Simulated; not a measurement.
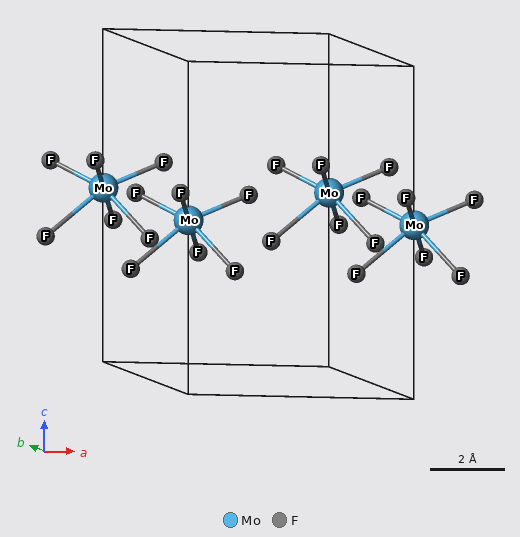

Figure 1. The structure as given in the input (ball-and-stick view of the cell of the calculation, with the vacuum cut short, seen slightly off an axis). An atom can appear more than once, as a periodic image.

# MoF6: single-point calculation

MoF6 (molecule in a box, 7 atoms in the cell), computed with DFT PBE+D3(BJ), scalar-relativistic, plane waves, PAW, no spin polarisation.

The structure derives from an entry of the Crystallography Open Database. It belongs to a series of runs on one base structure; here: the molecular layer at its places in the relaxed adsorbed structure. Figures and captions count atoms from 1; the log counts them from 0 in places.

Input file
```yaml
crystal:
  lattice:
    - [6.2188310357, 0.0, 0.0]
    - [-3.1094155179, 5.3856656588, 0.0]
    - [0.0, 0.0, 29.7362460798]
  atoms:
    - { symbol: Mo, position: [0.0110761364, 0.0232432441, 0.6381903476] }
    - { symbol: F, position: [0.3275898599, 0.1555773383, 0.65923305] }
    - { symbol: F, position: [-0.3252306426, -0.188809858, 0.5979782422] }
    - { symbol: F, position: [-0.1733189669, 0.155947408, 0.6588992483] }
    - { symbol: F, position: [0.1367991838, -0.1876654225, 0.5979911817] }
    - { symbol: F, position: [-0.1363884227, -0.2727214331, 0.6718140698] }
    - { symbol: F, position: [0.185019254, 0.3694303783, 0.5987176947] }
basis:
  ecutwfc: 420
kpoints:
  mp_grid: { grid: [3, 3, 1] }
hamiltonian:
  xc: pbe
  dispersion: d3bj
scf:
  occupations: { method: gaussian, width: 0.05 }
output:
  forces: true
  eigenvalues: true
  write_density: true
  volumetric_format: npy
efield:
  axis: 3
  dipole_correction: true
  ramp_width: 0.04
```

Command:
```bash
dft run input.yaml --threads 4 --pin off --max-ram 10240MiB --backend cpu --events-out ev --progress --plain --runs-dir out
```

Output
```
Engine: dft, aarch64-unknown-linux-gnu
Pseudopotentials: kind: paw
Pseudopotential: Mo, paw, valence charge 14, recommended cutoff 420 eV (normal), Mo.paw
Pseudopotential: F, paw, valence charge 7, recommended cutoff 420 eV (normal), F.paw
Functional definition: PBE
  parameter kappa = 0.804
  parameter beta = 0.06672455060314922
  exchange = pbe_x(kappa = kappa, mu = beta*pi^2/3)
  correlation = pbe_c(beta = beta)
Crystal: 7 atoms, lattice volume = 995.943 Å³
Basis set: ecut = 420 eV, 19509 PW (Γ), exchange–correlation on 90×90×400 points (8 copies of the dense FFT grid, shifted against one another)
Bands: 35, of which v1, the nominal top of the filled ones, is band 28 counted from 1 (27 counted from 0)
Symmetry: 1 space group operations
Space group: P1 (ITA 1), of the structure as read, at distance tolerance 1.0e-4 Å
k-points: 5 of 9 (time reversal used)
Non-local potential: Mo, projectors of the file, l = 0: 3, l = 1: 2, l = 2: 2, l = 3: 1
Non-local potential: F, projectors of the file, l = 0: 2, l = 1: 2, l = 2: 1
PAW form: soft (Blöchl's): semilocal exchange-correlation on the pseudo side does not see the compensation charge
PAW one-centre angular grid: Mo, 590 points (default); XC on 64 Gauss nodes
PAW one-centre angular grid: F, 110 points (default); XC on 64 Gauss nodes
Initial density: superposition of atomic densities (neutral atoms: chi_scale 0, normalization atom), corrected by the library's trained network
Initial wavefunctions: pseudopotential atomic-orbital guess
Functional: x = pbe(κ = 0.804, μ = 0.2195149727645171), c = pbe(β = 0.06672455060314922)
SCF iter   1: F=—  HF=-9803.784677 eV  |F-HF|=—  |Δ(HF+E_count)|=         —  Δρ=3.47e-3  dr2=1.29e-1  ethr=1.77e-3  p=0.513 e·Å  D=9.32e-2 V/Å  ΔV_dip=-2.77 eV  dr2_dipole=1.64e-4  V_vac-E_F(+/−)=6.83/9.60 eV  ⟨swp⟩=6.4  Hψ=818  notcnv=0
efield: sawtooth ramp at fractional position 0.1149 (placed from the atoms, in the widest stretch of the axis that holds none; the zero of the levels goes with the place), width 0.0400; the density the first Hamiltonian is built on has a dipole p = 0.513 e·Å; the dipole correction subtracts the counter field D = 9.32e-2 V/Å, which shifts the + side's vacuum level by -2.77 eV against the − side's; the planar-averaged density in the ramp window peaks in size at 3.2e-7 e/Å³
preconditioner: auto → Resta (q_TF=auto, 1.689 Å⁻¹)  ε∞=1.7  [insulator: Δε(μ)=1.457 eV  Ē_g=9.316 eV  σ=0.050 eV  W_gap=1.00  n_scr=80 (ndim 8)  ℏωp=7.6 eV  f_vac=0.859  D(μ)=0.00/eV (n_scr^D=0)  ε∞_Penn≈1.7  vacuum switching on, ρ_ref=6.3e-3 e/Å³]
SCF iter   2: F=—  HF=-9803.859132 eV  |F-HF|=—  |Δ(HF+E_count)|=   7.45e-2  Δρ=7.85e-3  dr2=9.56e-1  ethr=2.31e-4  p=0.527 e·Å  D=9.57e-2 V/Å  ΔV_dip=-2.85 eV  dr2_dipole=1.30e-2  V_vac-E_F(+/−)=6.86/9.70 eV  ⟨swp⟩=3.0  Hψ=398  notcnv=0  defer=10  recentre
SCF iter   3: F=—  HF=-9803.779388 eV  |F-HF|=—  |Δ(HF+E_count)|=   7.97e-2  Δρ=2.32e-3  dr2=5.06e-2  ethr=2.31e-4  p=0.504 e·Å  D=9.16e-2 V/Å  ΔV_dip=-2.72 eV  dr2_dipole=4.07e-4  V_vac-E_F(+/−)=6.90/9.62 eV  ⟨swp⟩=3.8  Hψ=323  notcnv=0  defer=10
SCF iter   4: F=—  HF=-9803.777574 eV  |F-HF|=—  |Δ(HF+E_count)|=   1.81e-3  Δρ=1.00e-3  dr2=4.30e-3  ethr=9.04e-5  p=0.507 e·Å  D=9.21e-2 V/Å  ΔV_dip=-2.74 eV  dr2_dipole=3.33e-5  V_vac-E_F(+/−)=6.91/9.64 eV  ⟨swp⟩=1.0  Hψ=215  notcnv=0  defer=10
SCF iter   5: F=—  HF=-9803.779878 eV  |F-HF|=—  |Δ(HF+E_count)|=   2.30e-3  Δρ=2.63e-4  dr2=4.50e-4  ethr=7.69e-6  p=0.501 e·Å  D=9.11e-2 V/Å  ΔV_dip=-2.71 eV  dr2_dipole=4.47e-7  V_vac-E_F(+/−)=6.94/9.65 eV  ⟨swp⟩=2.8  Hψ=303  notcnv=0  defer=10
SCF iter   6: F=—  HF=-9803.779966 eV  |F-HF|=—  |Δ(HF+E_count)|=   8.82e-5  Δρ=1.64e-4  dr2=2.07e-4  ethr=8.03e-7  p=0.502 e·Å  D=9.11e-2 V/Å  ΔV_dip=-2.71 eV  dr2_dipole=7.70e-8  V_vac-E_F(+/−)=6.95/9.66 eV  ⟨swp⟩=2.0  Hψ=196  notcnv=0  defer=10
SCF iter   7: F=—  HF=-9803.780057 eV  |F-HF|=—  |Δ(HF+E_count)|=   9.13e-5  Δρ=7.40e-5  dr2=5.19e-5  ethr=3.70e-7  p=0.502 e·Å  D=9.12e-2 V/Å  ΔV_dip=-2.71 eV  dr2_dipole=1.20e-6  V_vac-E_F(+/−)=6.95/9.66 eV  ⟨swp⟩=3.0  Hψ=275  notcnv=0  defer=10
SCF iter   8: F=—  HF=-9803.779873 eV  |F-HF|=—  |Δ(HF+E_count)|=   1.84e-4  Δρ=2.34e-5  dr2=3.63e-6  ethr=9.27e-8  p=0.502 e·Å  D=9.13e-2 V/Å  ΔV_dip=-2.71 eV  dr2_dipole=2.86e-8  V_vac-E_F(+/−)=6.94/9.66 eV  ⟨swp⟩=1.4  Hψ=167  notcnv=0  defer=10
SCF iter   9: F=—  HF=-9803.779874 eV  |F-HF|=—  |Δ(HF+E_count)|=   3.66e-7  Δρ=1.45e-5  dr2=1.84e-6  ethr=6.47e-9  p=0.503 e·Å  D=9.13e-2 V/Å  ΔV_dip=-2.72 eV  dr2_dipole=2.83e-8  V_vac-E_F(+/−)=6.95/9.66 eV  ⟨swp⟩=2.0  Hψ=265  notcnv=0  defer=10
SCF iter  10: F=—  HF=-9803.779874 eV  |F-HF|=—  |Δ(HF+E_count)|=   3.57e-8  Δρ=4.90e-6  dr2=1.91e-7  ethr=3.29e-9  p=0.503 e·Å  D=9.13e-2 V/Å  ΔV_dip=-2.72 eV  dr2_dipole=1.53e-9  V_vac-E_F(+/−)=6.95/9.66 eV  ⟨swp⟩=1.0  Hψ=165  notcnv=0  defer=10
SCF iter  11: F=—  HF=-9803.779874 eV  |F-HF|=—  |Δ(HF+E_count)|=   1.92e-7  Δρ=6.83e-6  dr2=4.45e-7  ethr=1.79e-10  p=0.503 e·Å  D=9.13e-2 V/Å  ΔV_dip=-2.72 eV  dr2_dipole=1.94e-12  V_vac-E_F(+/−)=6.95/9.66 eV  ⟨swp⟩=14.2  Hψ=776  notcnv=0  recentre
SCF iter  12: F=-9803.779874 eV  HF=-9803.779874 eV  |F-HF|=3.44e-8  |Δ(HF+E_count)|=   1.04e-8  Δρ=9.61e-7  dr2=7.62e-9  ethr=1.79e-10  p=0.503 e·Å  D=9.13e-2 V/Å  ΔV_dip=-2.72 eV  dr2_dipole=3.39e-11  V_vac-E_F(+/−)=6.95/9.66 eV  ⟨swp⟩=4.6  Hψ=636  notcnv=0
SCF 1 converged in 12 iterations: F = -9803.779874 eV  dr2 = 7.62e-9
  greatest PAW one-centre occupation: 0.998 electrons in one spin orbital (limit 2), on the Mo atom at site 0 (counted from 0), in its partial waves of l = 0
```

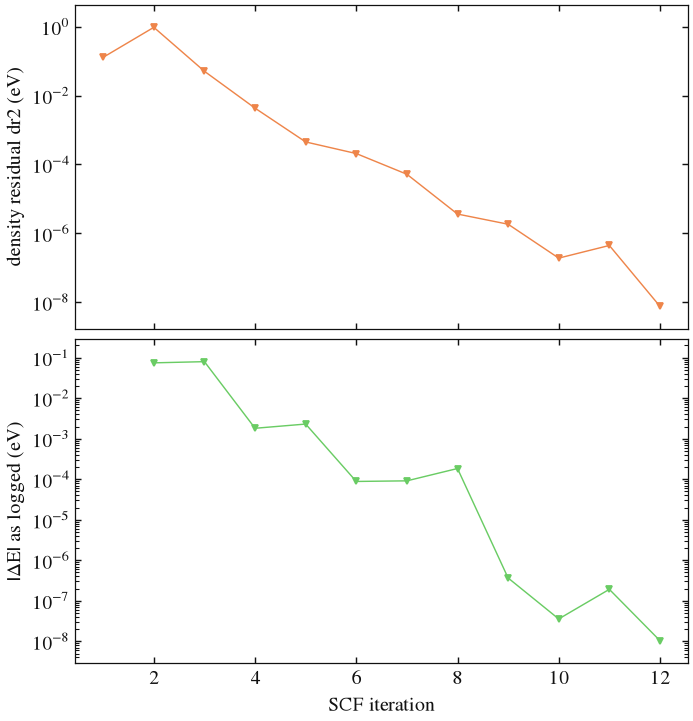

Figure 2. Convergence of the self-consistent field: density residual dr2 and size of the energy change against the SCF iteration. The residual falls unevenly and jumps up by a factor of two or more 2 times on the way down.

```
SCF converged after 12 iterations
Free energy (F): -9803.779874 eV
Harris-Foulkes:  -9803.779874 eV  (|F-HF|=3.44e-8)
Internal energy: -9803.779874 eV  (E = F + TS)
E sigma→0 (E₀):  -9803.779874 eV
Fermi energy:    -7.300186 eV
Dipole field:    D = 0.091309 V/Å  (p = 0.502558 e·Å, saw-weighted, corrected)
Work function:   Φ+ = 6.9457 eV   Φ− = 9.6609 eV
Levels:          The Fermi level and band energies are counted from a zero that moves with the ramp; work functions are not
--- Per-component energies (eV) ---
  E_band       = -1138.005192
  E_kinetic    = 1644.802195
  E_local      = -40135.484534  (includes V_loc(G=0)·N_el)
  E_nonlocal   = 575.150307
  E_hartree    = 19066.805783
  E_xc         = -650.756003
  E_vxc        = -826.985517  (∫ρ·V_xc dr)
  E_paw        = -4395.952715  (= ΣΔE_a)
  E_vpaw       = -529.501914  (= ΣTr[D̂ρ^β])
  E_aug_tail   = 0.012198  (compensation charges beyond the density's cutoff)
  E_efield     = 0.022944  (sawtooth field / dipole correction)
  E_vefield    = 0.390948  (∫n·V_field dr)
  E_ewald      = 14091.841205
  E_disp       = -0.221252  (pairwise vdW)
  E_smearing   = -0.000000  (= −TS)
  E_closure    = 0.000000  (closes the sum)
  Σ components = -9803.779874   (vs F -9803.779874, Δ=0.00e0)
--- Forces (eV/Å), atoms counted from 1 ---
  atom   1  Mo     0.03593660    -2.14828847    -6.93377744
  atom   2  F     -0.59254667    -0.18921190     0.65843381
  atom   3  F      2.79350540     2.29229428     1.75643695
  atom   4  F      0.58355723    -0.18851595     0.66188939
  atom   5  F     -2.80234692     2.28050978     1.75083175
  atom   6  F     -0.00753275     1.70499798     0.16287512
  atom   7  F     -0.01058290    -3.75178760     1.94332475
  max |Σ_I F_I| component: 1.43e-5 eV/Å
--- Band table (eV; the first three rows and the last of 5) ---
  k-point 0: bands = ["-70.9872", "-45.1500", "-44.9025", "-44.8775", "-30.6925", "-30.3930", "-30.0233", "-27.3870", "-27.2909", "-27.2479", "-13.6184", "-13.3704", "-12.7906", "-12.7809", "-12.4587", "-12.1609", "-11.5865", "-11.2419", "-10.9450", "-9.8618", "-9.3995", "-9.3902", "-8.9125", "-8.5851", "-8.5294", "-8.2642", "-8.1265", "-7.9339", "-6.6667", "-6.2984", "-6.1568", "-3.3510", "-3.1385", "-1.2049", "-0.1884"]
  k-point 1: bands = ["-70.9872", "-45.1501", "-44.9025", "-44.8775", "-30.6912", "-30.3929", "-30.0239", "-27.3817", "-27.2971", "-27.2481", "-13.6762", "-13.3774", "-12.7564", "-12.7465", "-12.4518", "-12.0996", "-11.5678", "-11.2906", "-10.9999", "-9.8655", "-9.3589", "-9.3309", "-8.8466", "-8.5408", "-8.5114", "-8.4209", "-8.2816", "-7.9392", "-6.6000", "-6.2309", "-6.1712", "-3.3565", "-3.2836", "-0.6070", "0.3908"]
  k-point 2: bands = ["-70.9872", "-45.1501", "-44.9025", "-44.8775", "-30.6731", "-30.4122", "-30.0235", "-27.3765", "-27.3015", "-27.2489", "-13.6084", "-13.4953", "-12.7957", "-12.7553", "-12.3774", "-12.0469", "-11.6149", "-11.2468", "-10.9869", "-9.7477", "-9.5689", "-9.2773", "-8.8659", "-8.5825", "-8.4804", "-8.3740", "-8.1724", "-8.0463", "-6.6262", "-6.2772", "-6.1074", "-3.4880", "-3.1657", "-0.6096", "0.3894"]
  k-point 4: bands = ["-70.9872", "-45.1501", "-44.9025", "-44.8775", "-30.6731", "-30.4122", "-30.0235", "-27.3766", "-27.3012", "-27.2491", "-13.6093", "-13.4945", "-12.8029", "-12.7483", "-12.3772", "-12.0470", "-11.6148", "-11.2482", "-10.9851", "-9.7471", "-9.5676", "-9.2796", "-8.8669", "-8.5805", "-8.4819", "-8.3721", "-8.1739", "-8.0464", "-6.6268", "-6.2760", "-6.1078", "-3.4891", "-3.1643", "-0.6099", "0.3893"]
```

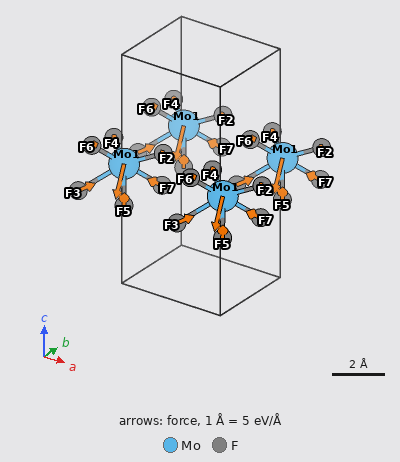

Figure 3. Forces on the atoms as orange arrows (ball-and-stick view of the cell of the calculation, with the vacuum cut short, seen slightly off an axis; atoms are numbered from 1 in the order of the input). The largest act on Mo1 (7.26 eV/Å); F7 (4.23 eV/Å); F3 (4.02 eV/Å); F5 (4.01 eV/Å). The geometry is not a stationary point of this energy.

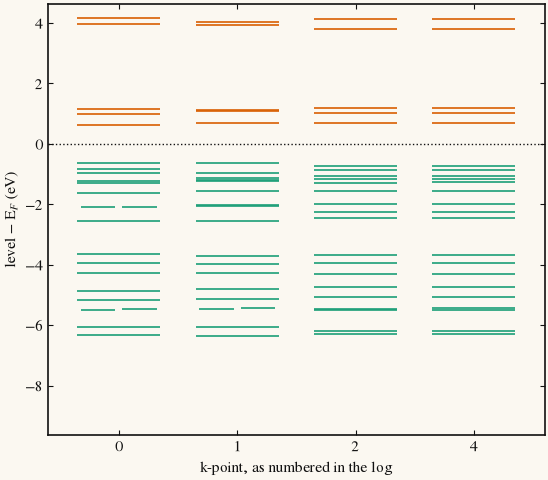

Figure 4. Kohn–Sham levels near the Fermi level (dotted) at the few k-points that the log prints; levels within 0.02 eV of each other stand side by side. Among these points the highest filled and lowest empty levels are 1.27 eV apart, which is the gap on the mesh.

Summary

```json
{"quantity": "outcome", "value": "converged"}
{"quantity": "electrons treated", "value": "56"}
{"quantity": "free energy", "value": "−9803.7799 eV"}
{"quantity": "Fermi energy", "value": "−7.300 eV"}
{"quantity": "gap on the k-point mesh", "value": "1.27 eV"}
{"quantity": "largest force (length of the vector)", "value": "7.259 eV/Å"}
{"quantity": "hardware", "value": "4 threads of Arm Neoverse V2, 24 GiB of memory available, shared host"}
{"quantity": "wall time", "value": "5 s (CPU time 19 s)"}
{"quantity": "peak memory", "value": "1.2 GiB"}
```
